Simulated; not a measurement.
# The substitutional impurity Be_K in KCl (Fm-3m) at charge +1, part 2 of 2

One charge state (+1) of a substitutional impurity in KCl (Fm-3m), run in a cell of 54 host atoms with 1 K taken out and 1 Be put in.

Plane-wave PAW DFT, PBEsol; relaxation and single points of a defect supercell at fixed charge in a uniform background.

So far: The starting structure; Geometry, PBEsol.

**3. Single point on the relaxed structure**

Level of this step: plane-wave PAW DFT, PBEsol; single point of a charged defect supercell on the structure relaxed with PBEsol.

Defect states can disperse in a cell of this size, so the energy is taken again at a 2×2×2 shifted mesh, on the relaxed structure. This run also reports how far each state near the gap is spread.

The sampling is now a 2×2×2 shifted mesh.

qp1.point/input.yaml

```yaml
crystal:
  checkpoint: "../qp1.relax.run"
  host: checkpoint
total_charge: 1
basis:
  ecutwfc: 420
  xc_grid: 2
hamiltonian:
  xc: pbesol
kpoints:
  mp_grid: { grid: [2, 2, 2], shift: [0.5, 0.5, 0.5] }
scf:
  occupations: { method: fermi_dirac, width: 0.01 }
  max_iter: 100
output:
  forces: true
  eigenvalues: true
  charged_corrections:
    epsilon: 2.38
    static_epsilon: 5.25
    defect_position: [0.666667, 0.666667, 0.333333]
  eigenstates: { localisation: true }
  populations: true
  band_densities: [{ bands: [v1, v1] }, { bands: [c1, c1] }]
  write_density: true
  write_potential: true
  volumetric_format: npy
checkpoint:
  read: "../qp1.relax.run"
  write: "../qp1.point.run"
  compress: false
  write_wavefunctions: false
  write_every: 100000
```

Launch:

```bash
> dft run input.yaml --threads 4 --pin off --max-ram 7536MiB --backend cpu --events-out ev --progress --plain --runs-dir out
```

Numbers of over 12 decimals in the logs are rounded to 6 here.

Output:

```text
[...]
crystal.checkpoint: the structure is that of <dir>, a `relax` run, at its step 13: its result, under pbesol at a charge of 1 e; 54 atoms read, 0 with a starting moment; crystal.structure_sha256 for this input is
[...]
Crystal: 54 atoms, lattice volume = 1642.389 Å³
Basis set: ecut = 420 eV, 32143 PW (Γ), exchange–correlation on 180×180×180 points (8 copies of the dense FFT grid, shifted against one another)
Bands: 266, of which v1, the nominal top of the filled ones, is band 212 counted from 1 (211 counted from 0)
Symmetry: 1 space group operations
[...]
k-points: 4 of 8 (time reversal used)
[...]
iter 1 solved again at ethr=4.63e-8 eV; its pass at ethr=3.10e-3 eV (dr2=1.96e-4 eV) is discarded
[...]
SCF iter   4: F=-68255.756006 eV  HF=-68255.756006 eV  |F-HF|=7.34e-8  |Δ(HF+E_count)|=   1.88e-6  Δρ=1.17e-6  dr2=3.31e-8  ethr=2.36e-11  ⟨swp⟩=20.0  Hψ=9079  notcnv=0
SCF 1 converged in 4 iterations: F = -68255.756006 eV  dr2 = 3.31e-8
[...]
SCF converged after 4 iterations
Free energy (F): -68255.756006 eV
[...]
Internal energy: -68255.756006 eV  (E = F + TS)
E sigma→0 (E₀):  -68255.756006 eV
Fermi energy:    3.590525 eV
[...]
--- Forces (eV/Å), atoms counted from 1 ---
  atom   1  K     -0.00072275     0.00015507    -0.00172596
  atom   2  Cl    -0.00040852     0.00135349     0.00004689
  [... 18 atoms left out ...]
  atom  21  K     -0.00302059     0.00285096     0.00001169
  [... 6 atoms left out ...]
  atom  28  Cl     0.00152035    -0.00338202    -0.00493702
  [... 3 atoms left out ...]
  atom  32  Cl    -0.00034093     0.00030765     0.00030768
  [... 1 atom left out ...]
  atom  34  Cl    -0.00041335     0.00025035    -0.00023925
  [... 9 atoms left out ...]
  atom  44  Cl     0.00027369    -0.00214433    -0.00047636
  [... 1 atom left out ...]
  atom  46  Cl     0.00211315    -0.00077963     0.00058550
  [... 2 atoms left out ...]
  atom  49  K      0.00045472    -0.00001085     0.00019191
  atom  50  Cl     0.00333294    -0.00177396     0.00513980
  atom  51  Be    -0.00713626     0.00772270    -0.00029731
  [... 1 atom left out ...]
  atom  53  K      0.00051223    -0.00004177    -0.00017204
  [... 1 atom left out ...]
  max |Σ_I F_I| component: 9.85e-6 eV/Å
--- Charged-cell corrections in eV (Makov–Payne, q = +1.000 e, ε = 2.380 of the electrons, 5.250 with the ions) ---
[...]
E_corr1          = +0.740558  (monopole, q²α_M/2εL)
  F Makov-Payne    = n/a  (the rows are of the electrons' constant alone; dft place-levels tells what screens the charge)
[...]
--- Band table (eV) ---
[...]
[... further k-points left out ...]
--- Löwdin populations: 54 sites ---
  site symbol       q [e]
     0      K      8.2216
     1     Cl      7.6969
  [... 18 atoms left out ...]
    20      K      8.2359
  [... 6 atoms left out ...]
    27     Cl      7.6277
  [... 3 atoms left out ...]
    31     Cl      7.7079
  [... 1 atom left out ...]
    33     Cl      7.7079
  [... 9 atoms left out ...]
    43     Cl      7.6361
  [... 1 atom left out ...]
    45     Cl      7.6361
  [... 2 atoms left out ...]
    48      K      8.2345
    49     Cl      7.6277
    50     Be      0.5277
  [... 1 atom left out ...]
    52      K      8.2346
  [... 1 atom left out ...]
  spilling = 0.004216 (of n_electrons = 424.000000)
--- Band densities, each state counted as filled ---
  window                                       electrons  max residual (eV)  cut levels
  bands: [v1, v1]                               2.000000             3.4e-9           0
  bands: [c1, c1]                               2.000000             2.1e-4           0
```

It took 2.2 min on 4 threads of Arm Neoverse V1, shared host; peak memory 5.7 GiB; 8.5 min of CPU time.

Under PBEsol at a 2×2×2 shifted mesh the largest force component on this structure is 0.01 eV/Å.

States next to the filling edge at the first k-point, on the run's own zero (eigenstates.tsv). The participation number counts the atoms that a state is spread over, of 54; bands count from 0.

| spin | band | energy (eV) | occupation | participation | largest share on | share |
| --- | --- | --- | --- | --- | --- | --- |
| both | 206 | 0.930 | 2.00 | 3.8 | Cl34 | 0.36 |
| both | 207 | 0.936 | 2.00 | 4.3 | Cl32 | 0.34 |
| both | 208 | 0.955 | 2.00 | 4.6 | Cl32 | 0.33 |
| both | 209 | 0.977 | 2.00 | 4.5 | Cl32 | 0.33 |
| both | 210 | 1.132 | 2.00 | 3.3 | Cl32 | 0.38 |
| both | 211 | 1.165 | 2.00 | 3.2 | Cl34 | 0.39 |
| both | 212 | 6.001 | 0.00 | 46.8 | K1 | 0.04 |
| both | 213 | 6.895 | 0.00 | 25.3 | K1 | 0.09 |
| both | 214 | 7.175 | 0.00 | 29.5 | K29 | 0.07 |
| both | 215 | 7.357 | 0.00 | 40.5 | K7 | 0.05 |
| both | 216 | 7.452 | 0.00 | 42.6 | K11 | 0.04 |

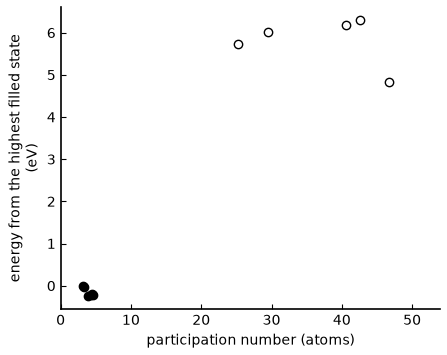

States next to the filling edge at the first k-point: energy against spread. Filled marks are occupied, open marks empty.

Under PBEsol at the first k-point of a 2×2×2 shifted mesh, the highest filled state is spread over 3 of 54 atoms, and the lowest empty one, 4.84 eV above it, is spread over 47 of 54 atoms.

Löwdin populations of the atoms near the centre, and their excess over far atoms of the same element, which can also hold differences between inequivalent host sites (the log counts sites from 0):

| atom | distance from the centre (Å) | electrons | excess |
| --- | --- | --- | --- |
| Be51 | 1.00 | 0.528 | - |
| Cl50 | 1.80 | 7.628 | -0.069 |
| Cl28 | 1.80 | 7.628 | -0.069 |
| Cl46 | 2.77 | 7.636 | -0.061 |
| Cl44 | 2.77 | 7.636 | -0.061 |
| Cl34 | 3.41 | 7.708 | 0.011 |
| Cl32 | 3.41 | 7.708 | 0.011 |
| K21 | 4.28 | 8.236 | 0.001 |

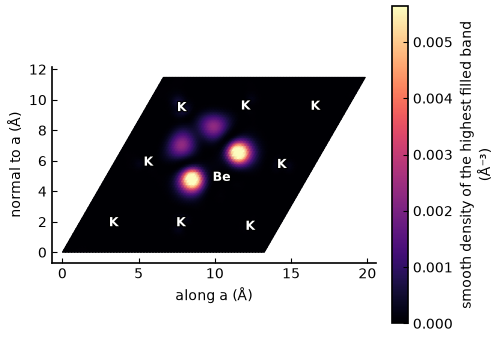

Smooth density of the highest filled band in the ab plane at fractional z = 0.333, through the centre, with atoms of K and Be within 0.45 Å of it.

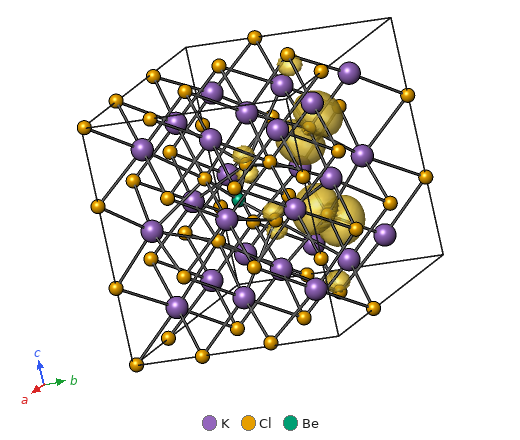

Surface of smooth density of the highest filled band = 0.021 Å⁻³, which holds about 70 % of the integral of its size.

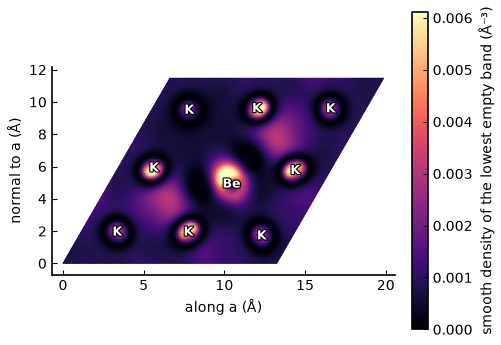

Smooth density of the lowest empty band in the ab plane at fractional z = 0.333, through the centre, with atoms of K and Be within 0.45 Å of it.

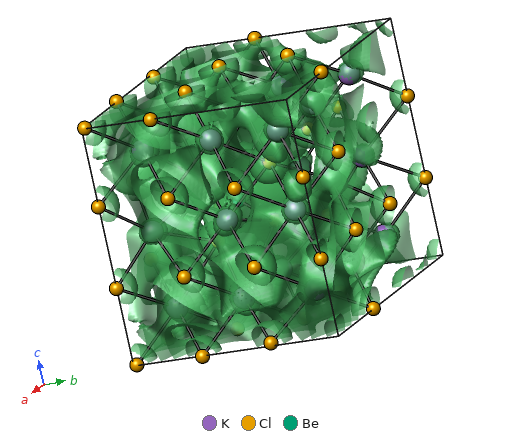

Surface of smooth density of the lowest empty band = 0.0011 Å⁻³, which holds about 70 % of the integral of its size.

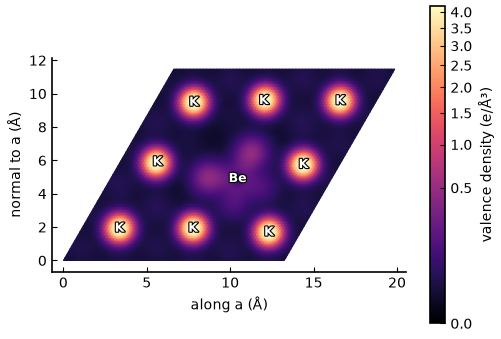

Valence density in the ab plane at fractional z = 0.333, through the centre, with atoms of K and Be within 0.45 Å of it. It is the smooth field of the valence electrons, not physical close to the nuclei. The colour scale is stretched toward low values.

From the caveats of place-levels on the PBEsol run of this state at a 2×2×2 shifted mesh, each cut to its opening words:

- charge +1: it parts from the run at its places by a charge that spreads by about 4 Å along one vector (1.9 Å or more is wide), by its potential at epsilon 2.38, taken for [...]
- charge +1: its alignment with the host at atomic sites is doubtful: the cell is too small to show whether the defect's potential has decayed: take a larger one

**4. Summary of results**

| Property | Result |
| --- | --- |
| charge | +1 |
| total moment | none, the run has no spin polarisation |
| energy gained in the first finished relaxation of this state as set up | 4.99 eV, from the randomly displaced start |
| largest displacement from the ideal sites | 1.32 Å |
| neighbours of Be51 | Cl 2.03, Cl 2.03, Cl 2.09, Cl 2.09, K 3.71, K 4.00, K 4.00, K 4.00, K 4.00 Å |
| move of Be51 off its site | 0.99 Å |
| highest filled state at the first k-point | spread over 3 of 54 atoms |
| lowest empty state at the first k-point | 4.84 eV above it, spread over 47 of 54 atoms |

What this shows: At charge +1 the cell relaxes by 4.99 eV from its start (a figure that depends in part on that start) in its first finished relaxation; after the last one (PBEsol) atoms stand up to 1.32 Å from the ideal sites; at the first k-point the highest filled state is spread over 3 of 54 atoms and the lowest empty one lies 4.84 eV above it. place-levels (PBEsol) holds charge +1 at 0 μB, and puts (+1/0) at 4.91 eV above the valence top, with a gap of 5.10 eV. The energy fell by 4.994 eV from the randomly displaced start; against the sites as typed, Cl28 ends farthest off, by 1.32 Å, once the mean shift is taken out. Be51 ends 1.00 Å from where it was put, so the defect's name tells the start alone. Against a neutral run at the same places, place-levels reads the difference in charge as wide (4.03 Å where it is widest against the cell, wide from 1.87 Å); the carrier so read can be that of either run. Keep in mind: PBEsol makes the gap too small and tends to spread out bound carriers.

[Logs are printed without paths, hosts, clocks, repeated set-up lines and the standing remarks that a program may print on its own settings, such as how far it seeks lower states.]

[Hosts, paths, dates, database ids (printed as entryN), source tags and the programs' standing remarks are cut or masked in the printed files.]

[A defect's name tells the site on which it was built; relaxed atoms can leave that site.]

[For some hosts the program warned that the k-mesh of the response run may be too coarse for force constants and the static dielectric constant; such warnings are not shown here.]
